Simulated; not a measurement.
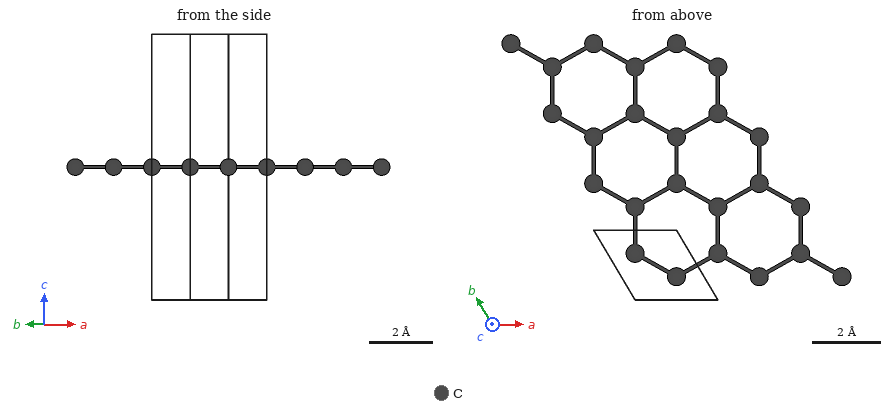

A ball-and-stick picture of a periodic sheet, seen from the side and from above. The surface normal points up in side views; the box is the simulation cell. 3×4 cells are drawn in the plane, with atoms at the edges repeated.

The cell holds 2 C.

How far apart are the outermost atoms along the normal?

Answer. About 0.0 Å from the lowest to the highest atom, with about 9 Å of vacuum to the next image.

What bonds hold it together?

Answer. About every C there are three C in a trigonal planar arrangement at about 1.4 Å. The bonds build C layers parallel to the surface.

The model was built from a structure listed in the Materials Project. The cell was then strained or its atoms displaced on purpose. It went into a calculation with the program.

The LDA single point behind this (2 atoms in its input) took 25 s on one thread of Intel Xeon at 2.5 GHz (Skylake/Cascade Lake), with a peak memory of 0.51 GiB. The host was shared with other jobs. The program was a development build.
